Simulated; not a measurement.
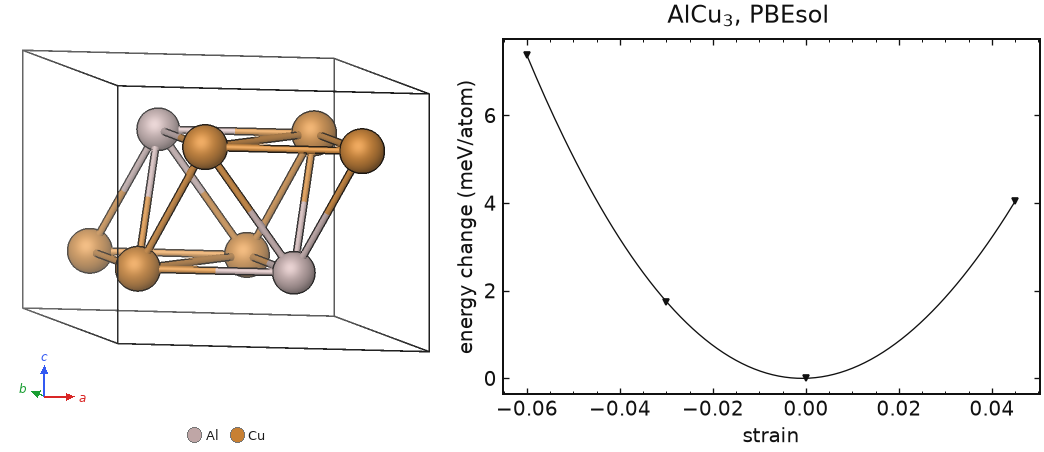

The plot gives the computed energy change against strain for AlCu₃, space group P6_3/mmc (No. 194). The cell is drawn beside the plot.

Structure:
```xyz
8
Lattice="5.1407 0.0000 0.0000 -2.5704 4.4520 0.0000 0.0000 0.0000 4.1788" Properties=species:S:1:pos:R:3 pbc="T T T"
Al    2.5704    1.4840    1.0447
Al    0.0000    2.9680    3.1341
Cu    1.2747    0.7360    3.1341
Cu    3.8660    0.7360    3.1341
Cu    2.5704    2.9801    3.1341
Cu    1.2956    3.7160    1.0447
Cu   -1.2956    3.7160    1.0447
Cu    0.0000    1.4719    1.0447
```

Calculation: homogeneous strain of a crystal along one Voigt pattern with engineering shear, fractional coordinates fixed, by plane-wave density functional theory with PAW datasets, free energies less that of the undisturbed cell, pressure positive in compression; scalar-relativistic. Level: PBEsol, no spin polarisation.

| setting | value |
| --- | --- |
| wave cutoff | 420 eV |
| k mesh | 12×12×10 |
| occupations | Gaussian |
| smearing width | 0.15 eV |
| k shift | (0, 0, 0) (mesh steps) |
| start | relaxed |
| strain pattern | (0, 0, 0, 1, 0, 0) (xx yy zz yz xz xy with engineering shear) |

From this curve and the settings, what does the calculation give for the tensile stress summed over the strain pattern and pressure at the same points?

The tensile stress summed over the strain pattern rises from −3.446 GPa at strain −0.060 to 2.499 GPa at 0.045, and changes sign near 0.000. The pressure goes from 0.398 GPa at strain −0.060 to 0.226 GPa at 0.045, not monotonically, with a low of 0.008 GPa at 0.000.

```json
{"strain": "-0.060", "tensile stress summed over the strain pattern (GPa)": "-3.446", "pressure (GPa)": "0.398"}
{"strain": "-0.030", "tensile stress summed over the strain pattern (GPa)": "-1.598", "pressure (GPa)": "0.105"}
{"strain": "0.000", "tensile stress summed over the strain pattern (GPa)": "0.000", "pressure (GPa)": "0.008"}
{"strain": "0.045", "tensile stress summed over the strain pattern (GPa)": "2.499", "pressure (GPa)": "0.226"}
```

Timing: 4 of the runs behind this (PBEsol single point; inputs of 8 atoms) needed 40 s to 3.4 min of wall time each, on 2 threads of Intel Xeon at 2.5 GHz (Skylake/Cascade Lake). Launch command: `dft run input.yaml --threads 2 --pin off --max-ram 5120MiB --backend cpu --events-out ev --progress --plain --runs-dir out`. The hosts were shared, and the program was a development build.
